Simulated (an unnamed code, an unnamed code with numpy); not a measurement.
# GaP: pressure against V/V0, fitted and tested on a withheld row

System: GaP, 2 Ga and 2 P in the cell, space group P6_3mc. Cell as run: a = 3.799, b = 3.799, c = 6.265 Å, angles 90.0, 90.0, 120.0°, 4 atoms. From the study “GaP: band edges against volume”.

Method: DFT LDA, scalar-relativistic, plane waves, PAW (unnamed code). Settings shared by all rows: cutoff 420 eV, 9×9×4 k-mesh. Semilocal functionals usually give gaps that are too small, and light masses that are too light along with them. Spin–orbit coupling is left out, which can shift and split bands of the heavier elements.

The table, with one value held back:

```
V/V0  pressure (GPa)
0.85           20.80
 0.9           11.92
0.94            6.36
0.97            2.92
1.03               ?
1.06           -4.60
```

Q: Choose a law, fit it, and give the withheld pressure (V/V0 = 1.03).

**Law.** The bulk modulus is B = −dP/d ln V, and it changes with volume, so the pressure is fitted as a parabola in u = ln(V/0.97). In symbols, P = c0 + c1 u + c2 u², with pressure in GPa.

**Fit.** Least squares on 5 rows gives c0 = 2.8478, c1 = -104.601 and c2 = 235.277.

```
V/V0          u  computed     fit  computed − fit
0.85   -0.13206     20.80  20.765           0.035
 0.9  -0.074901     11.92  12.003          -0.083
0.94  -0.031416      6.36   6.366          -0.006
0.97          0      2.92   2.848           0.072
1.06   0.088728     -4.60  -4.581          -0.019
```

At V = 0.97, where u = 0, the slope gives B = −dP/d ln V = 105 GPa. The fit crosses zero pressure at u = 0.0291, V = 0.9987.

**Prediction.** At V/V0 = 1.03, u = 0.060018, so the law predicts -2.583 GPa. The computed value is -2.49 GPa, 0.093 above the prediction. The row lies between fitted rows, so this is an interpolation. The miss is 1.8 times the rms residual of the fit, 0.052.

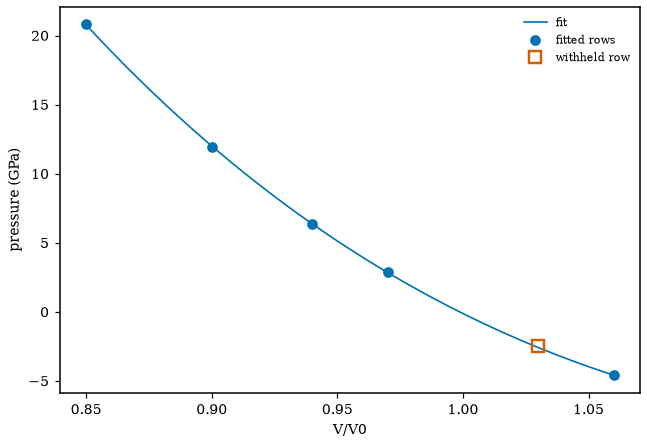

The rows, the fitted law and the withheld row.

Wall times in the study that this comes from, which may hold more runs than are used here (unnamed code, LDA, GaP, 4 atoms, cutoff 420 eV), all on 4 threads of Arm Neoverse V2, shared host:

| run | k-mesh | dense mesh | runs | wall time |
| --- | --- | --- | --- | --- |
| SCF | 6×6×4 | – | 1 | 0.86 s |
| cell relaxation | 9×9×4 | – | 8 | 3.3 to 7.2 s each |
| SCF, dense-mesh levels and bands, from a saved state | 9×9×4 | 12×12×8 | 3 | 5.7 to 6.3 s each |
| SCF and states at listed k-points, from a saved state | 9×9×4 | – | 16 | 1.9 to 8.9 s each |
| SCF, dense-mesh levels and bands, from a saved state | 9×9×4 | 18×18×8 | 3 | 7.8 to 8.2 s each |

[Launcher and loader lines and one remark on files are left out of these logs.]

[Logs are printed without paths, hosts, clocks, repeated set-up lines and the standing remarks that a program may print on its own settings, such as how far it seeks lower states.]

[Hosts, paths, dates, database ids (printed as entryN), source tags and the programs' standing remarks are cut or masked in the printed files.]
